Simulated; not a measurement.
Single-point calculation of B$_{3}$CN$_{3}$O

- system: B$_{3}$CN$_{3}$O (slab, 8 atoms in the cell)
- method: DFT, PBE, dispersion d3bj, plane waves, PAW, no spin polarisation

The structure derives from a Materials Project entry.

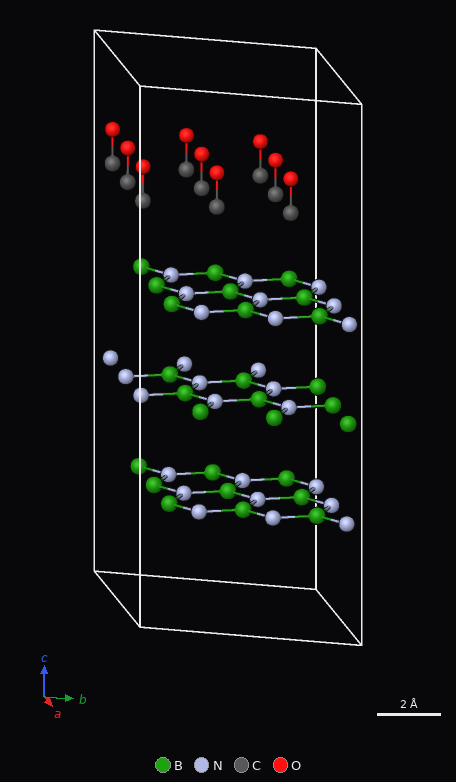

Figure 1. The input geometry (ball-and-stick view of the 3 × 3 repeat of the cell, with the vacuum cut short, seen slightly off an axis).

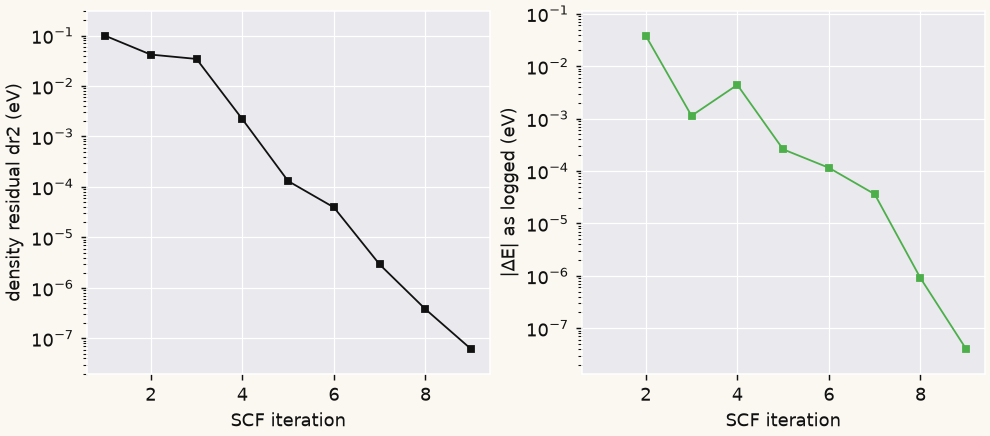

Figure 2. Convergence of the self-consistent field: density residual dr2 and size of the energy change against the SCF iteration. The residual falls at every step.

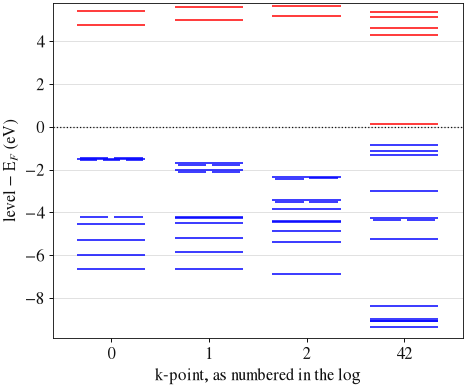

Figure 3. Kohn–Sham levels near the Fermi level (dotted) at the few k-points that the log prints; levels within 0.02 eV of each other stand side by side. Among these points the highest filled and lowest empty levels are 1.00 eV apart; the gap on the full mesh, 0.26 eV, has an edge at a point that isn't printed.

The input that produced these results follows, with the program's output.

The input:
```yaml
crystal:
  lattice:
    - [2.5051851807, 0.0, 0.0]
    - [1.2500915888, 2.1709960408, 0.0]
    - [0.0, 0.0, 26.8289643789]
  atoms:
    - { symbol: B, position: [0.4998931263, 0.4998931263, 0.3168217707] }
    - { symbol: "N", position: [0.8334068837, 0.8334068837, 0.3168217707] }
    - { symbol: B, position: [0.8491360755, 0.8491360755, 0.4407750013] }
    - { symbol: "N", position: [0.1824845153, 0.1824845153, 0.4407818286] }
    - { symbol: B, position: [0.5284011562, 0.5284011562, 0.5640537357] }
    - { symbol: "N", position: [0.8618302209, 0.8618302209, 0.5639291168] }
    - { symbol: C, position: [0.2042469434, 1.2042469434, 0.6814664374] }
    - { symbol: O, position: [0.2052461268, 1.2052461268, 0.723715385] }
basis:
  ecutwfc: 420
kpoints:
  mp_grid: { grid: [12, 12, 1] }
hamiltonian:
  xc: pbe
  dispersion: d3bj
scf:
  occupations: { method: gaussian, width: 0.05 }
  n_extra_bands: 32
output:
  forces: true
  eigenvalues: true
efield:
  axis: 3
  dipole_correction: true
  ramp_width: 0.04
```

Launched with:
```bash
dft run input.yaml --threads 1 --pin off --max-ram 2560MiB --backend cpu --events-out ev --progress --plain --runs-dir out
```

Output:
```
scf.n_extra_bands = 32 over 17 filled bands (N_el = 34.0): the run solves 49 bands
Engine: dft, x86_64-unknown-linux-gnu
Pseudopotentials: kind: paw
Pseudopotential: B, paw, valence charge 3, recommended cutoff 420 eV (normal), B.paw
Pseudopotential: N, paw, valence charge 5, recommended cutoff 420 eV (normal), N.paw
Pseudopotential: C, paw, valence charge 4, recommended cutoff 420 eV (normal), C.paw
Pseudopotential: O, paw, valence charge 6, recommended cutoff 420 eV (normal), O.paw
Functional definition: PBE
  parameter kappa = 0.804
  parameter beta = 0.06672455060314922
  exchange = pbe_x(kappa = kappa, mu = beta*pi^2/3)
  correlation = pbe_c(beta = beta)
Crystal: 8 atoms, lattice volume = 145.916 Å³
Basis set: ecut = 420 eV, 2851 PW (Γ), exchange–correlation on 36×36×360 points (8 copies of the dense FFT grid, shifted against one another)
Bands: 49, of which v1, the nominal top of the filled ones, is band 17 counted from 1 (16 counted from 0)
Symmetry: 2 space group operations
Space group: Cm (ITA 8), of the structure as read, at distance tolerance 5.3e-5 Å
k-points: 43 of 144 (time reversal used)
Non-local potential: B, projectors of the file, l = 0: 2, l = 1: 2, l = 2: 1
Non-local potential: N, projectors of the file, l = 0: 2, l = 1: 2, l = 2: 1
Non-local potential: C, projectors of the file, l = 0: 2, l = 1: 2, l = 2: 1
Non-local potential: O, projectors of the file, l = 0: 2, l = 1: 2, l = 2: 1
PAW form: soft (Blöchl's): semilocal exchange-correlation on the pseudo side does not see the compensation charge
PAW one-centre angular grid: B, 110 points (default); XC on 64 Gauss nodes
PAW one-centre angular grid: N, 110 points (default); XC on 64 Gauss nodes
PAW one-centre angular grid: C, 110 points (default); XC on 64 Gauss nodes
PAW one-centre angular grid: O, 110 points (default); XC on 64 Gauss nodes
Initial density: superposition of atomic densities (neutral atoms: chi_scale 0, normalization atom), corrected by the library's trained network
Initial wavefunctions: pseudopotential atomic-orbital guess
Functional: x = pbe(κ = 0.804, μ = 0.2195149727645171), c = pbe(β = 0.06672455060314922)
SCF iter   1: F=—  HF=-2443.693183 eV  |F-HF|=—  |Δ(HF+E_count)|=         —  Δρ=3.41e-3  dr2=9.96e-2  ethr=1.77e-3  p=-0.122 e·Å  D=-1.52e-1 V/Å  ΔV_dip=4.06 eV  dr2_dipole=5.63e-2  V_vac-E_F(+/−)=7.88/3.82 eV  ⟨swp⟩=6.2  Hψ=11116  notcnv=0  defer=597
efield: sawtooth ramp at fractional position 0.0003 (placed from the atoms, in the widest stretch of the axis that holds none; the zero of the levels goes with the place), width 0.0400; the density the first Hamiltonian is built on has a dipole p = -0.122 e·Å; the dipole correction subtracts the counter field D = -1.52e-1 V/Å, which shifts the + side's vacuum level by +4.06 eV against the − side's; the planar-averaged density in the ramp window peaks in size at 8.6e-5 e/Å³
preconditioner: auto → Resta (q_TF=auto, 2.140 Å⁻¹)  ε∞=1.7  [insulator: Δε(μ)=1.993 eV  Ē_g=21.486 eV  σ=0.050 eV  W_gap=1.00  n_scr=18 (ndim 8)  ℏωp=17.9 eV  f_vac=0.480  D(μ)=0.00/eV (n_scr^D=0)  ε∞_Penn≈1.7  vacuum switching on, ρ_ref=3.3e-2 e/Å³]
SCF iter   2: F=—  HF=-2443.655007 eV  |F-HF|=—  |Δ(HF+E_count)|=   3.82e-2  Δρ=4.30e-3  dr2=4.20e-2  ethr=2.93e-4  p=-0.017 e·Å  D=-2.10e-2 V/Å  ΔV_dip=0.56 eV  dr2_dipole=5.41e-4  V_vac-E_F(+/−)=6.14/5.58 eV  ⟨swp⟩=2.0  Hψ=2735  notcnv=0  defer=1106
SCF iter   3: F=—  HF=-2443.653881 eV  |F-HF|=—  |Δ(HF+E_count)|=   1.13e-3  Δρ=3.98e-3  dr2=3.44e-2  ethr=1.24e-4  p=-0.020 e·Å  D=-2.44e-2 V/Å  ΔV_dip=0.65 eV  dr2_dipole=2.96e-3  V_vac-E_F(+/−)=6.19/5.53 eV  ⟨swp⟩=2.1  Hψ=3032  notcnv=0  defer=1104
SCF iter   4: F=—  HF=-2443.649483 eV  |F-HF|=—  |Δ(HF+E_count)|=   4.40e-3  Δρ=9.98e-4  dr2=2.21e-3  ethr=1.01e-4  p=-0.004 e·Å  D=-5.13e-3 V/Å  ΔV_dip=0.14 eV  dr2_dipole=8.93e-5  V_vac-E_F(+/−)=5.80/5.66 eV  ⟨swp⟩=2.1  Hψ=1791  notcnv=0  defer=1104
SCF iter   5: F=—  HF=-2443.649742 eV  |F-HF|=—  |Δ(HF+E_count)|=   2.59e-4  Δρ=2.82e-4  dr2=1.31e-4  ethr=6.51e-6  p=-0.003 e·Å  D=-3.71e-3 V/Å  ΔV_dip=0.10 eV  dr2_dipole=7.46e-6  V_vac-E_F(+/−)=5.73/5.63 eV  ⟨swp⟩=1.4  Hψ=2480  notcnv=0  defer=1100
SCF iter   6: F=—  HF=-2443.649857 eV  |F-HF|=—  |Δ(HF+E_count)|=   1.15e-4  Δρ=1.16e-4  dr2=3.94e-5  ethr=3.85e-7  p=-0.000 e·Å  D=-3.33e-4 V/Å  ΔV_dip=0.01 eV  dr2_dipole=4.56e-6  V_vac-E_F(+/−)=5.66/5.65 eV  ⟨swp⟩=2.4  Hψ=1731  notcnv=0  defer=1100
SCF iter   7: F=—  HF=-2443.649821 eV  |F-HF|=—  |Δ(HF+E_count)|=   3.61e-5  Δρ=3.72e-5  dr2=2.91e-6  ethr=1.16e-7  p=-0.001 e·Å  D=-7.81e-4 V/Å  ΔV_dip=0.02 eV  dr2_dipole=5.97e-7  V_vac-E_F(+/−)=5.66/5.64 eV  ⟨swp⟩=1.7  Hψ=1584  notcnv=0  defer=1100
SCF iter   8: F=—  HF=-2443.649822 eV  |F-HF|=—  |Δ(HF+E_count)|=   9.02e-7  Δρ=8.20e-6  dr2=3.78e-7  ethr=8.56e-9  p=-0.001 e·Å  D=-1.26e-3 V/Å  ΔV_dip=0.03 eV  dr2_dipole=4.57e-8  V_vac-E_F(+/−)=5.67/5.64 eV  ⟨swp⟩=2.1  Hψ=1639  notcnv=0  defer=1100
SCF iter   9: F=-2443.649822 eV  HF=-2443.649822 eV  |F-HF|=6.90e-8  |Δ(HF+E_count)|=   3.97e-8  Δρ=2.91e-6  dr2=6.09e-8  ethr=2.94e-10  p=-0.001 e·Å  D=-1.24e-3 V/Å  ΔV_dip=0.03 eV  dr2_dipole=1.57e-8  V_vac-E_F(+/−)=5.67/5.64 eV  ⟨swp⟩=20.3  Hψ=18166  notcnv=0
SCF 1 converged in 9 iterations: F = -2443.649822 eV  dr2 = 6.09e-8
  greatest PAW one-centre occupation: 0.898 electrons in one spin orbital (limit 2), on the O atom at site 7 (counted from 0), in its partial waves of l = 0
SCF converged after 9 iterations
Free energy (F): -2443.649822 eV
Harris-Foulkes:  -2443.649822 eV  (|F-HF|=6.90e-8)
Internal energy: -2443.649821 eV  (E = F + TS)
E sigma→0 (E₀):  -2443.649821 eV
Entropy (-TS):   -0.000001 eV (-0.000 meV/atom)
Fermi energy:    -0.290784 eV
Dipole field:    D = -0.001040 V/Å  (p = -0.000839 e·Å, saw-weighted, corrected)
Work function:   Φ+ = 5.6666 eV   Φ− = 5.6387 eV
Levels:          The Fermi level and band energies are counted from a zero that moves with the ramp; work functions are not
--- Per-component energies (eV) ---
  E_band       = -285.532012
  E_kinetic    = 809.047496
  E_local      = -21793.517418  (includes V_loc(G=0)·N_el)
  E_nonlocal   = 251.861997
  E_hartree    = 10525.200611
  E_xc         = -395.421431
  E_vxc        = -492.628788  (∫ρ·V_xc dr)
  E_paw        = -877.596315  (= ΣΔE_a)
  E_vpaw       = -110.680859  (= ΣTr[D̂ρ^β])
  E_aug_tail   = 0.002749  (compensation charges beyond the density's cutoff)
  E_efield     = 0.000000  (sawtooth field / dipole correction)
  E_vefield    = -0.001348  (∫n·V_field dr)
  E_ewald      = 9037.772477
  E_disp       = -0.999985  (pairwise vdW)
  E_smearing   = -0.000001  (= −TS)
  E_closure    = 0.000000  (closes the sum)
  Σ components = -2443.649822   (vs F -2443.649822, Δ=0.00e0)
--- Forces (eV/Å), atoms counted from 1 ---
  atom   1  B      0.01220635     0.00705672     0.01459152
  atom   2  N     -0.00981905    -0.00567658    -0.01330249
  atom   3  B     -0.01213484    -0.00701538     0.00468158
  atom   4  N      0.01233716     0.00713234    -0.00636534
  atom   5  B      0.00023602     0.00013645    -0.00673624
  atom   6  N     -0.00031562    -0.00018247     0.00849480
  atom   7  C      0.00177051     0.00102356    -0.01316582
  atom   8  O     -0.00428021    -0.00247447     0.01178309
  max |Σ_I F_I| component: 1.89e-5 eV/Å
--- Band table (eV; the first three rows and the last of 43) ---
  k-point 0: bands = ["-25.3487", "-18.2104", "-18.1418", "-17.9842", "-10.7499", "-6.9560", "-6.2913", "-5.5878", "-4.8333", "-4.4894", "-4.4814", "-1.8380", "-1.8349", "-1.8224", "-1.8106", "-1.7338", "-1.7261", "4.4863", "5.1047", "5.6084", "5.8511", "6.5332", "6.5425", "6.8683", "7.2737", "8.5005", "8.9235", "10.1510", "11.1015", "11.1121", "11.1132", "11.1217", "11.1942", "11.2183", "11.3648", "12.0288", "12.1903", "12.5382", "13.3201", "14.2255", "14.5001", "15.2418", "15.5554", "17.5948", "18.4694", "20.3891", "22.2400", "22.2889", "22.4637"]
  k-point 1: bands = ["-25.2714", "-18.0756", "-18.0085", "-17.8524", "-10.6360", "-6.9540", "-6.1377", "-5.4656", "-4.7715", "-4.5565", "-4.5157", "-2.3918", "-2.3870", "-2.2901", "-2.0835", "-2.0741", "-1.9848", "4.7148", "5.3154", "5.8095", "6.0756", "6.1036", "6.4275", "7.0947", "7.4861", "8.6951", "9.0355", "10.2578", "10.9607", "11.0175", "11.1271", "11.6432", "11.6995", "11.7073", "11.8002", "12.1802", "12.2177", "12.2505", "13.4685", "14.5015", "14.7745", "15.3288", "15.5195", "17.7784", "18.6697", "20.5634", "20.6209", "22.6630", "22.7461"]
  k-point 2: bands = ["-25.0532", "-17.6787", "-17.6162", "-17.4645", "-10.3109", "-7.1812", "-5.6700", "-5.1764", "-4.7533", "-4.6797", "-4.1277", "-3.7993", "-3.7840", "-3.6900", "-2.7114", "-2.7025", "-2.6113", "4.8888", "5.3649", "5.9964", "6.1343", "6.4609", "6.7204", "7.6826", "7.9877", "9.0113", "9.1992", "10.4497", "10.6321", "10.7202", "10.9500", "11.2557", "11.5742", "12.6256", "12.8400", "13.2959", "13.3038", "13.3976", "14.1137", "14.9739", "15.5472", "15.6929", "16.0543", "18.1822", "18.6336", "19.1869", "21.0922", "22.1288", "22.6801"]
  k-point 42: bands = ["-24.0201", "-15.0660", "-15.0564", "-14.9575", "-9.6370", "-9.3834", "-9.3623", "-9.2556", "-8.6594", "-5.5115", "-4.6417", "-4.6354", "-4.5354", "-3.3043", "-1.6159", "-1.4268", "-1.1603", "-0.1622", "4.0233", "4.3270", "4.8231", "5.0972", "9.2091", "9.3027", "9.3739", "12.1029", "12.2041", "12.2817", "12.5660", "13.0034", "13.2189", "13.3560", "13.6167", "13.7781", "14.0400", "14.2642", "14.7605", "15.0091", "15.6005", "15.9318", "16.0872", "16.8549", "17.6284", "17.6896", "18.9141", "19.3625", "19.7270", "20.1867", "20.3793"]
```

Summary:

| quantity | value |
| --- | --- |
| outcome | converged |
| electrons treated | 34 |
| free energy | −2443.6498 eV |
| Fermi energy | −0.291 eV |
| gap on the k-point mesh | 0.26 eV |
| largest force (length of the vector) | 0.020 eV/Å |
| hardware | 1 thread of Intel Xeon (Granite Rapids), 32 GiB of memory available, shared host |
| wall time | 13 s |
| peak memory | 0.54 GiB |

Notes:

Settings chosen away from the usual ones: scf.n_extra_bands set to 32.
